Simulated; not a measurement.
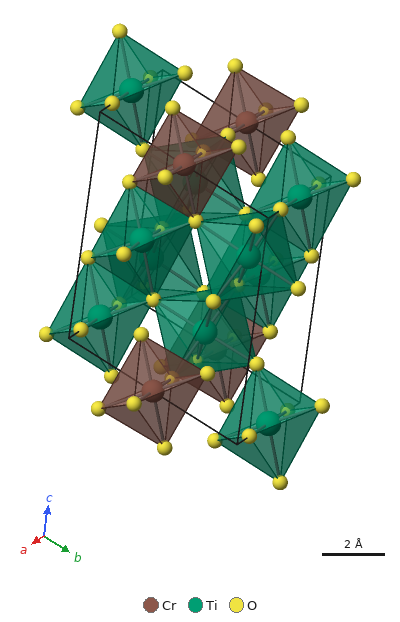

**Figure 1.** The input geometry (polyhedral view of the cell of the calculation, seen slightly off an axis; polyhedra are completed across the faces of the cell). An atom can appear more than once, as a periodic image.

# Ti$_{7}$CrO$_{16}$: geometry relaxation (part 1 of 3)

- system: Ti$_{7}$CrO$_{16}$ (defect cell, 24 atoms in the cell)
- method: DFT PBE+U, scalar-relativistic, plane waves, PAW, Ueff = 3.7 eV on Cr d; Ueff = 4 eV on Ti d, spin-polarised

The structure derives from a Materials Project entry. It belongs to a series of runs on one base structure; here: Cr on a Ti site (b), charge +0, atoms relaxed at the host's cell, started again with a moment of 4 μB. Figures and captions count atoms from 1; the log counts them from 0 in places.

## What the program printed
```
Cr: projections on atomic orbitals take those of the free atom [Ne] 3s2 3p6 3d5 4s1, of charge +0.00 (hamiltonian.pseudopotentials.projection_atoms); the dataset's partial waves leave at most 7.0e-7 of an orbital's norm unspanned inside its sphere
Ti: projections on atomic orbitals take those of the free atom [Ne] 3s2 3p6 3d2 4s2, of charge +0.00 (hamiltonian.pseudopotentials.projection_atoms); the dataset's partial waves leave at most 4.1e-7 of an orbital's norm unspanned inside its sphere
O: projections on atomic orbitals take those of the free atom [He] 2s2 2p4, of charge +0.00 (hamiltonian.pseudopotentials.projection_atoms); the dataset's partial waves leave at most 1.9e-8 of an orbital's norm unspanned inside its sphere
Engine: dft, aarch64-unknown-linux-gnu
Pseudopotentials: kind: paw
Pseudopotential: Cr, paw, valence charge 14, recommended cutoff 420 eV (normal), Cr.paw
Pseudopotential: Ti, paw, valence charge 12, recommended cutoff 420 eV (normal), Ti.paw
Pseudopotential: O, paw, valence charge 6, recommended cutoff 420 eV (normal), O.paw
Functional definition: PBE
  parameter kappa = 0.804
  parameter beta = 0.06672455060314922
  exchange = pbe_x(kappa = kappa, mu = beta*pi^2/3)
  correlation = pbe_c(beta = beta)
Crystal: 24 atoms, lattice volume = 258.921 Å³
Basis set: ecut = 420 eV, 5029 PW (Γ), exchange–correlation on 90×90×108 points (8 copies of the dense FFT grid, shifted against one another)
Bands: 123, of which v1, the nominal top of the filled ones, is band 97 counted from 1 (96 counted from 0)
Symmetry: 1 space group operations
Space group: P1 (ITA 1), of the structure as read, at distance tolerance 6.4e-5 Å
Magnetic group: BNS 1.1 (UNI 1), of the structure as read, at distance tolerance 6.4e-5 Å
k-points: 8
Non-local potential: Cr, projectors of the file, l = 0: 3, l = 1: 2, l = 2: 3, l = 3: 1
Non-local potential: Ti, projectors of the file, l = 0: 3, l = 1: 2, l = 2: 3, l = 3: 1
Non-local potential: O, projectors of the file, l = 0: 2, l = 1: 2, l = 2: 1
PAW form: soft (Blöchl's): semilocal exchange-correlation on the pseudo side does not see the compensation charge
PAW one-centre angular grid: Cr, 590 points (default); XC on 64 Gauss nodes
PAW one-centre angular grid: Ti, 590 points (default); XC on 64 Gauss nodes
PAW one-centre angular grid: O, 110 points (default); XC on 64 Gauss nodes
Initial density: superposition of atomic densities (chi_scale 0.1, normalization cell, long waves kept (reshape's long-wave potential 0.02 eV rms))
Starting moments: Σ|m| = 4 μB on 1 of 24 sites
Initial wavefunctions: pseudopotential atomic-orbital guess
Functional: x = pbe(κ = 0.804, μ = 0.2195149727645171), c = pbe(β = 0.06672455060314922)
SCF iter   1: F=—  HF=-29958.264527 eV  |F-HF|=—  |Δ(HF+E_count)|=         —  Δρ=5.06e-2 (↑5.06e-2 ↓4.79e-2)  dr2=2.28e1  dr2_m=7.59e-1  M=2.000 μB ∫|m|=3.531 μB  β_m=0.30  ethr=3.10e-3  ⟨swp⟩=4.4  Hψ=6253  notcnv=0  defer=11
preconditioner: auto → Resta (q_TF=auto, 2.600 Å⁻¹)  ε∞=7.5  [insulator: Δε(μ)=0.244 eV  Ē_g=10.293 eV  σ=0.010 eV  W_gap=1.00  n_scr=68 (ndim 8)  ℏωp=26.3 eV  f_vac=0.000  D(μ)=0.00/eV (n_scr^D=0)  ε∞_Penn≈7.5]
spin=Collinear: Resta preconditioning applied to the charge; magnetization (m = ρ↑ − ρ↓) channel mixes plain (no charge-response kernel on spin).
SCF iter   2: F=—  HF=-29956.109628 eV  |F-HF|=—  |Δ(HF+E_count)|=    2.15e0  Δρ=2.46e-2 (↑2.46e-2 ↓2.33e-2)  dr2=3.58e0  dr2_m=2.73e-1  M=2.000 μB ∫|m|=3.774 μB  β_m=0.30  ethr=3.10e-3  ⟨swp⟩=2.4  Hψ=3342  notcnv=0  defer=314
SCF iter   3: F=—  HF=-29956.575910 eV  |F-HF|=—  |Δ(HF+E_count)|=   4.66e-1  Δρ=1.81e-2 (↑1.81e-2 ↓1.60e-2)  dr2=1.40e0  dr2_m=1.64e-1  M=2.000 μB ∫|m|=3.663 μB  β_m=0.30  ethr=1.84e-3  ⟨swp⟩=2.3  Hψ=2453  notcnv=0  defer=306
SCF iter   4: F=—  HF=-29956.973460 eV  |F-HF|=—  |Δ(HF+E_count)|=   3.98e-1  Δρ=8.18e-3 (↑7.92e-3 ↓8.18e-3)  dr2=2.45e-1  dr2_m=8.03e-2  M=2.000 μB ∫|m|=3.663 μB  β_m=0.30  ethr=7.24e-4  ⟨swp⟩=3.1  Hψ=2550  notcnv=0  defer=306
SCF iter   5: F=—  HF=-29957.184362 eV  |F-HF|=—  |Δ(HF+E_count)|=   2.11e-1  Δρ=5.67e-3 (↑5.03e-3 ↓5.67e-3)  dr2=3.24e-2  dr2_m=5.50e-2  M=2.000 μB ∫|m|=3.574 μB  β_m=0.30  ethr=1.26e-4  ⟨swp⟩=3.0  Hψ=3164  notcnv=0  defer=306
SCF iter   6: F=—  HF=-29957.314990 eV  |F-HF|=—  |Δ(HF+E_count)|=   1.31e-1  Δρ=4.46e-3 (↑4.46e-3 ↓4.15e-3)  dr2=2.49e-2  dr2_m=3.92e-2  M=2.000 μB ∫|m|=3.512 μB  β_m=0.30  ethr=1.67e-5  ⟨swp⟩=3.5  Hψ=3687  notcnv=0  defer=316
SCF iter   7: F=—  HF=-29957.376891 eV  |F-HF|=—  |Δ(HF+E_count)|=   6.19e-2  Δρ=4.22e-3 (↑4.22e-3 ↓3.22e-3)  dr2=8.94e-3  dr2_m=3.14e-2  M=2.000 μB ∫|m|=3.445 μB  β_m=0.30  ethr=1.28e-5  ⟨swp⟩=3.2  Hψ=3037  notcnv=0  defer=314
SCF iter   8: F=—  HF=-29957.414988 eV  |F-HF|=—  |Δ(HF+E_count)|=   3.81e-2  Δρ=3.16e-3 (↑2.25e-3 ↓3.16e-3)  dr2=4.01e-3  dr2_m=1.69e-2  M=2.000 μB ∫|m|=3.432 μB  β_m=0.30  ethr=4.61e-6  ⟨swp⟩=3.2  Hψ=3514  notcnv=0  defer=314
SCF iter   9: F=—  HF=-29957.436523 eV  |F-HF|=—  |Δ(HF+E_count)|=   2.15e-2  Δρ=2.58e-3 (↑2.58e-3 ↓2.48e-3)  dr2=2.44e-4  dr2_m=1.51e-2  M=2.000 μB ∫|m|=3.380 μB  β_m=0.30  ethr=2.07e-6  ⟨swp⟩=2.8  Hψ=3469  notcnv=0  defer=314
Mixer restart at iter 9: flushing history
spin-set hold released at iteration 9 (site moments contracting): the magnetisation degrees of freedom join the quasi-Newton model from the next iteration; the mixer history was flushed
SCF iter  10: F=—  HF=-29957.451001 eV  |F-HF|=—  |Δ(HF+E_count)|=   1.45e-2  Δρ=2.61e-3 (↑2.61e-3 ↓2.01e-3)  dr2=1.84e-3  dr2_m=1.25e-2  M=2.000 μB ∫|m|=3.339 μB  β_m=0.58  ethr=1.26e-7  ⟨swp⟩=3.1  Hψ=3804  notcnv=0  defer=314
SCF iter  11: F=—  HF=-29957.476843 eV  |F-HF|=—  |Δ(HF+E_count)|=   2.58e-2  Δρ=1.70e-3 (↑6.67e-4 ↓1.70e-3)  dr2=1.24e-2  dr2_m=1.12e-3  M=2.000 μB ∫|m|=3.248 μB  β_m=0.58  ethr=1.26e-7  ⟨swp⟩=3.9  Hψ=5214  notcnv=0  defer=315
Mixer restart at iter 11: flushing history
SCF iter  12: F=—  HF=-29956.859583 eV  |F-HF|=—  |Δ(HF+E_count)|=         —  Δρ=4.65e-3 (↑4.65e-3 ↓2.01e-3)  dr2=1.65e-2  dr2_m=2.46e-2  M=2.000 μB ∫|m|=2.966 μB  β_m=1.00  ethr=1.26e-7  ⟨swp⟩=3.9  Hψ=5201  notcnv=0  defer=316
Mixer restart at iter 12: flushing history
SCF iter  13: F=—  HF=-29957.476468 eV  |F-HF|=—  |Δ(HF+E_count)|=   6.17e-1  Δρ=2.45e-3 (↑2.45e-3 ↓1.07e-3)  dr2=2.50e-2  dr2_m=2.16e-3  M=2.000 μB ∫|m|=2.989 μB  β_m=0.58  ethr=2.58e-5  ⟨swp⟩=3.6  Hψ=3863  notcnv=0  defer=320
SCF iter  14: F=—  HF=-29957.480000 eV  |F-HF|=—  |Δ(HF+E_count)|=   3.53e-3  Δρ=2.01e-3 (↑2.01e-3 ↓1.21e-3)  dr2=2.96e-2  dr2_m=4.91e-4  M=2.000 μB ∫|m|=2.951 μB  β_m=0.46  ethr=1.29e-5  ⟨swp⟩=4.1  Hψ=3738  notcnv=0  defer=319
SCF iter  15: F=—  HF=-29959.660252 eV  |F-HF|=—  |Δ(HF+E_count)|=         —  Δρ=2.36e-2 (↑2.36e-2 ↓2.19e-3)  dr2=4.89e-1  dr2_m=3.68e-1  M=2.000 μB ∫|m|=2.723 μB  β_m=1.00  ethr=1.29e-5  ⟨swp⟩=3.6  Hψ=3336  notcnv=0  defer=319
Mixer restart at iter 15: flushing history
SCF iter  16: F=—  HF=-29957.165117 eV  |F-HF|=—  |Δ(HF+E_count)|=    2.50e0  Δρ=8.50e-3 (↑8.50e-3 ↓4.49e-3)  dr2=3.01e-1  dr2_m=2.15e-2  M=2.000 μB ∫|m|=2.828 μB  β_m=0.46  ethr=2.58e-5  ⟨swp⟩=4.3  Hψ=4600  notcnv=0  defer=319
SCF iter  17: F=—  HF=-29957.160475 eV  |F-HF|=—  |Δ(HF+E_count)|=   4.64e-3  Δρ=3.45e-3 (↑3.45e-3 ↓2.55e-3)  dr2=9.17e-2  dr2_m=2.48e-3  M=2.000 μB ∫|m|=2.772 μB  β_m=0.43  ethr=2.58e-5  ⟨swp⟩=3.7  Hψ=3963  notcnv=0  defer=322
SCF iter  18: F=—  HF=-29960.236240 eV  |F-HF|=—  |Δ(HF+E_count)|=         —  Δρ=2.26e-2 (↑2.26e-2 ↓1.71e-3)  dr2=3.25e-1  dr2_m=3.35e-1  M=2.000 μB ∫|m|=2.656 μB  β_m=1.00  ethr=2.58e-5  ⟨swp⟩=3.7  Hψ=3560  notcnv=0  defer=318
Mixer restart at iter 18: flushing history
SCF iter  19: F=—  HF=-29957.458544 eV  |F-HF|=—  |Δ(HF+E_count)|=    2.78e0  Δρ=3.73e-3 (↑3.73e-3 ↓2.38e-3)  dr2=5.86e-2  dr2_m=7.01e-3  M=2.000 μB ∫|m|=2.778 μB  β_m=0.43  ethr=2.58e-5  ⟨swp⟩=4.4  Hψ=4509  notcnv=0  defer=318
SCF iter  20: F=—  HF=-29957.458183 eV  |F-HF|=—  |Δ(HF+E_count)|=   3.61e-4  Δρ=1.62e-3 (↑1.37e-3 ↓1.62e-3)  dr2=9.98e-3  dr2_m=2.32e-3  M=2.000 μB ∫|m|=2.785 μB  β_m=0.47  ethr=2.58e-5  ⟨swp⟩=3.4  Hψ=3768  notcnv=0  defer=313
SCF iter  21: F=—  HF=-29959.877046 eV  |F-HF|=—  |Δ(HF+E_count)|=         —  Δρ=2.19e-2 (↑2.19e-2 ↓1.57e-3)  dr2=2.97e-1  dr2_m=3.14e-1  M=2.000 μB ∫|m|=2.606 μB  β_m=1.00  ethr=5.15e-6  ⟨swp⟩=2.9  Hψ=3468  notcnv=0  defer=314
Mixer restart at iter 21: flushing history
SCF iter  22: F=—  HF=-29957.233858 eV  |F-HF|=—  |Δ(HF+E_count)|=    2.64e0  Δρ=6.98e-3 (↑6.98e-3 ↓2.37e-3)  dr2=1.55e-1  dr2_m=2.24e-2  M=2.000 μB ∫|m|=2.783 μB  β_m=0.47  ethr=2.58e-5  ⟨swp⟩=3.8  Hψ=4292  notcnv=0  defer=314
SCF iter  23: F=—  HF=-29957.251486 eV  |F-HF|=—  |Δ(HF+E_count)|=   1.76e-2  Δρ=3.09e-3 (↑3.09e-3 ↓2.50e-3)  dr2=3.98e-2  dr2_m=5.71e-3  M=2.000 μB ∫|m|=2.762 μB  β_m=0.50  ethr=2.58e-5  ⟨swp⟩=3.4  Hψ=3857  notcnv=0  defer=318
SCF iter  24: F=—  HF=-29957.278651 eV  |F-HF|=—  |Δ(HF+E_count)|=   2.72e-2  Δρ=5.87e-3 (↑5.87e-3 ↓4.76e-4)  dr2=8.86e-2  dr2_m=2.01e-2  M=2.000 μB ∫|m|=2.901 μB  β_m=0.18  ethr=2.05e-5  ⟨swp⟩=3.9  Hψ=3562  notcnv=0  defer=317
SCF iter  25: F=—  HF=-29957.295341 eV  |F-HF|=—  |Δ(HF+E_count)|=   1.67e-2  Δρ=3.46e-3 (↑3.46e-3 ↓1.23e-3)  dr2=1.20e-2  dr2_m=9.70e-3  M=2.000 μB ∫|m|=2.893 μB  β_m=0.39  ethr=2.05e-5  ⟨swp⟩=4.0  Hψ=3415  notcnv=0  defer=317
SCF iter  26: F=—  HF=-29957.354566 eV  |F-HF|=—  |Δ(HF+E_count)|=   5.92e-2  Δρ=3.17e-3 (↑3.17e-3 ↓8.02e-4)  dr2=9.84e-3  dr2_m=7.31e-3  M=2.000 μB ∫|m|=2.995 μB  β_m=0.75  ethr=6.20e-6  ⟨swp⟩=3.0  Hψ=3688  notcnv=0  defer=317
SCF iter  27: F=—  HF=-29957.405500 eV  |F-HF|=—  |Δ(HF+E_count)|=   5.09e-2  Δρ=5.36e-3 (↑5.36e-3 ↓5.26e-4)  dr2=9.12e-2  dr2_m=1.63e-2  M=2.000 μB ∫|m|=3.117 μB  β_m=0.27  ethr=5.07e-6  ⟨swp⟩=4.2  Hψ=3633  notcnv=0  defer=317  recentre
SCF iter  28: F=—  HF=-29957.402069 eV  |F-HF|=—  |Δ(HF+E_count)|=   3.43e-3  Δρ=4.87e-3 (↑4.87e-3 ↓7.33e-4)  dr2=5.11e-2  dr2_m=1.57e-2  M=2.000 μB ∫|m|=3.125 μB  β_m=0.01  ethr=5.07e-6  ⟨swp⟩=3.2  Hψ=3647  notcnv=0  defer=308
SCF iter  29: F=—  HF=-29957.421246 eV  |F-HF|=—  |Δ(HF+E_count)|=   1.92e-2  Δρ=2.99e-3 (↑2.99e-3 ↓9.29e-4)  dr2=1.26e-2  dr2_m=6.59e-3  M=2.000 μB ∫|m|=3.098 μB  β_m=0.03  ethr=5.07e-6  ⟨swp⟩=3.8  Hψ=3450  notcnv=0  defer=308
SCF iter  30: F=—  HF=-29957.454297 eV  |F-HF|=—  |Δ(HF+E_count)|=   3.31e-2  Δρ=1.69e-3 (↑1.69e-3 ↓8.83e-4)  dr2=1.22e-2  dr2_m=9.21e-4  M=2.000 μB ∫|m|=3.078 μB  β_m=0.20  ethr=5.07e-6  ⟨swp⟩=3.1  Hψ=3724  notcnv=0  defer=310
SCF iter  31: F=—  HF=-29957.439408 eV  |F-HF|=—  |Δ(HF+E_count)|=   1.49e-2  Δρ=1.00e-2 (↑1.00e-2 ↓6.04e-4)  dr2=2.83e-1  dr2_m=6.23e-2  M=2.000 μB ∫|m|=2.939 μB  β_m=0.29  ethr=5.07e-6  ⟨swp⟩=4.9  Hψ=4523  notcnv=0  defer=307  recentre
SCF iter  32: F=—  HF=-29957.455225 eV  |F-HF|=—  |Δ(HF+E_count)|=   1.58e-2  Δρ=1.69e-3 (↑1.69e-3 ↓1.53e-4)  dr2=4.98e-3  dr2_m=1.79e-3  M=2.000 μB ∫|m|=3.114 μB  β_m=0.52  ethr=5.07e-6  ⟨swp⟩=3.9  Hψ=4459  notcnv=0  defer=308
SCF iter  33: F=—  HF=-29957.450971 eV  |F-HF|=—  |Δ(HF+E_count)|=   4.25e-3  Δρ=4.31e-3 (↑4.31e-3 ↓1.57e-4)  dr2=5.02e-2  dr2_m=1.15e-2  M=2.000 μB ∫|m|=3.155 μB  β_m=0.70  ethr=2.57e-6  ⟨swp⟩=2.9  Hψ=3639  notcnv=0  defer=309  recentre
SCF iter  34: F=—  HF=-29957.478325 eV  |F-HF|=—  |Δ(HF+E_count)|=   2.74e-2  Δρ=5.70e-4 (↑5.70e-4 ↓1.80e-4)  dr2=7.00e-4  dr2_m=1.63e-4  M=2.000 μB ∫|m|=3.087 μB  β_m=0.66  ethr=2.57e-6  ⟨swp⟩=3.4  Hψ=3941  notcnv=0  defer=309
SCF iter  35: F=—  HF=-29959.120874 eV  |F-HF|=—  |Δ(HF+E_count)|=         —  Δρ=1.88e-2 (↑1.88e-2 ↓1.14e-3)  dr2=2.95e-1  dr2_m=2.27e-1  M=2.000 μB ∫|m|=2.916 μB  β_m=1.00  ethr=3.61e-7  ⟨swp⟩=2.3  Hψ=3570  notcnv=0  defer=309
Mixer restart at iter 35: flushing history
SCF iter  36: F=—  HF=-29957.250055 eV  |F-HF|=—  |Δ(HF+E_count)|=    1.87e0  Δρ=9.66e-3 (↑9.66e-3 ↓3.32e-3)  dr2=3.34e-1  dr2_m=3.63e-2  M=2.000 μB ∫|m|=3.113 μB  β_m=0.66  ethr=2.58e-5  ⟨swp⟩=3.9  Hψ=4306  notcnv=0  defer=312
SCF iter  37: F=—  HF=-29957.331169 eV  |F-HF|=—  |Δ(HF+E_count)|=   8.11e-2  Δρ=9.43e-3 (↑9.43e-3 ↓5.08e-3)  dr2=5.25e-1  dr2_m=1.82e-2  M=2.000 μB ∫|m|=2.923 μB  β_m=0.54  ethr=2.58e-5  ⟨swp⟩=3.8  Hψ=4626  notcnv=0  defer=314
SCF iter  38: F=—  HF=-29957.285171 eV  |F-HF|=—  |Δ(HF+E_count)|=   4.60e-2  Δρ=6.28e-3 (↑6.28e-3 ↓8.83e-4)  dr2=1.05e-1  dr2_m=2.14e-2  M=2.000 μB ∫|m|=3.159 μB  β_m=0.36  ethr=2.58e-5  ⟨swp⟩=4.6  Hψ=4822  notcnv=0  defer=316
SCF iter  39: F=—  HF=-29957.320490 eV  |F-HF|=—  |Δ(HF+E_count)|=   3.53e-2  Δρ=4.97e-3 (↑4.97e-3 ↓1.16e-3)  dr2=5.71e-2  dr2_m=1.33e-2  M=2.000 μB ∫|m|=3.140 μB  β_m=0.10  ethr=2.58e-5  ⟨swp⟩=4.1  Hψ=3568  notcnv=0  defer=315
SCF iter  40: F=—  HF=-29957.339991 eV  |F-HF|=—  |Δ(HF+E_count)|=   1.95e-2  Δρ=3.53e-3 (↑3.53e-3 ↓7.42e-4)  dr2=1.18e-2  dr2_m=8.52e-3  M=2.000 μB ∫|m|=3.136 μB  β_m=0.78  ethr=2.58e-5  ⟨swp⟩=2.9  Hψ=3109  notcnv=0  defer=309
SCF iter  41: F=—  HF=-29957.407440 eV  |F-HF|=—  |Δ(HF+E_count)|=   6.74e-2  Δρ=3.00e-3 (↑3.00e-3 ↓5.51e-4)  dr2=1.93e-2  dr2_m=5.04e-3  M=2.000 μB ∫|m|=3.174 μB  β_m=0.89  ethr=6.06e-6  ⟨swp⟩=3.8  Hψ=3605  notcnv=0  defer=310
SCF iter  42: F=—  HF=-29957.439682 eV  |F-HF|=—  |Δ(HF+E_count)|=   3.22e-2  Δρ=4.44e-3 (↑4.44e-3 ↓9.81e-4)  dr2=5.68e-2  dr2_m=1.10e-2  M=2.000 μB ∫|m|=3.199 μB  β_m=0.84  ethr=6.06e-6  ⟨swp⟩=3.7  Hψ=3757  notcnv=0  defer=311
SCF iter  43: F=—  HF=-29957.472495 eV  |F-HF|=—  |Δ(HF+E_count)|=   3.28e-2  Δρ=1.01e-3 (↑1.01e-3 ↓3.84e-4)  dr2=3.29e-3  dr2_m=6.05e-4  M=2.000 μB ∫|m|=3.102 μB  β_m=0.89  ethr=6.06e-6  ⟨swp⟩=3.3  Hψ=3771  notcnv=0  defer=312
SCF iter  44: F=—  HF=-29957.478316 eV  |F-HF|=—  |Δ(HF+E_count)|=   5.82e-3  Δρ=1.31e-3 (↑1.31e-3 ↓3.45e-4)  dr2=6.44e-3  dr2_m=8.47e-4  M=2.000 μB ∫|m|=3.065 μB  β_m=0.86  ethr=1.70e-6  ⟨swp⟩=2.6  Hψ=3522  notcnv=0  defer=317
SCF iter  45: F=—  HF=-29957.479353 eV  |F-HF|=—  |Δ(HF+E_count)|=   1.04e-3  Δρ=4.74e-4 (↑4.74e-4 ↓2.77e-4)  dr2=1.24e-3  dr2_m=5.70e-5  M=2.000 μB ∫|m|=3.076 μB  β_m=0.77  ethr=1.70e-6  ⟨swp⟩=2.4  Hψ=3462  notcnv=0  defer=317
SCF iter  46: F=—  HF=-29957.479646 eV  |F-HF|=—  |Δ(HF+E_count)|=   2.92e-4  Δρ=2.70e-4 (↑2.70e-4 ↓1.32e-4)  dr2=3.79e-4  dr2_m=2.20e-5  M=2.000 μB ∫|m|=3.071 μB  β_m=0.71  ethr=6.41e-7  ⟨swp⟩=2.4  Hψ=3332  notcnv=0  defer=317
SCF iter  47: F=—  HF=-29957.479654 eV  |F-HF|=—  |Δ(HF+E_count)|=         —  Δρ=2.65e-4 (↑2.65e-4 ↓6.29e-5)  dr2=2.18e-4  dr2_m=4.11e-5  M=2.000 μB ∫|m|=3.073 μB  ethr=1.95e-7  ⟨swp⟩=2.0  Hψ=2989  notcnv=0  defer=317
Mixer restart at iter 47: flushing history
SCF iter  48: F=—  HF=-29957.479094 eV  |F-HF|=—  |Δ(HF+E_count)|=         —  Δρ=4.97e-4 (↑4.97e-4 ↓1.12e-4)  dr2=3.51e-4  dr2_m=1.67e-4  M=2.000 μB ∫|m|=3.085 μB  β_m=0.71  ethr=3.61e-7  ⟨swp⟩=3.6  Hψ=3621  notcnv=0  defer=309
SCF iter  49: F=—  HF=-29957.479469 eV  |F-HF|=—  |Δ(HF+E_count)|=   3.76e-4  Δρ=4.02e-4 (↑4.02e-4 ↓2.01e-4)  dr2=7.83e-4  dr2_m=5.09e-5  M=2.000 μB ∫|m|=3.078 μB  β_m=0.75  ethr=1.81e-7  ⟨swp⟩=2.0  Hψ=3901  notcnv=0  defer=313
SCF iter  50: F=—  HF=-29957.479933 eV  |F-HF|=—  |Δ(HF+E_count)|=         —  Δρ=3.91e-4 (↑3.91e-4 ↓1.17e-4)  dr2=1.63e-4  dr2_m=9.38e-5  M=2.000 μB ∫|m|=3.077 μB  β_m=1.00  ethr=1.81e-7  ⟨swp⟩=3.2  Hψ=3753  notcnv=0  defer=313
Mixer restart at iter 50: flushing history
```

Run time: the PBE+U relaxation behind this (24 atoms in its input) took 1.7 min of wall time on 4 threads of Arm Neoverse V1, with a peak memory of 1.5 GiB. Launch command: `dft run input.yaml --threads 4 --pin off --max-ram 10240MiB --backend cpu --events-out ev --progress --plain --runs-dir out`. The machine was shared, and the program was a development build.
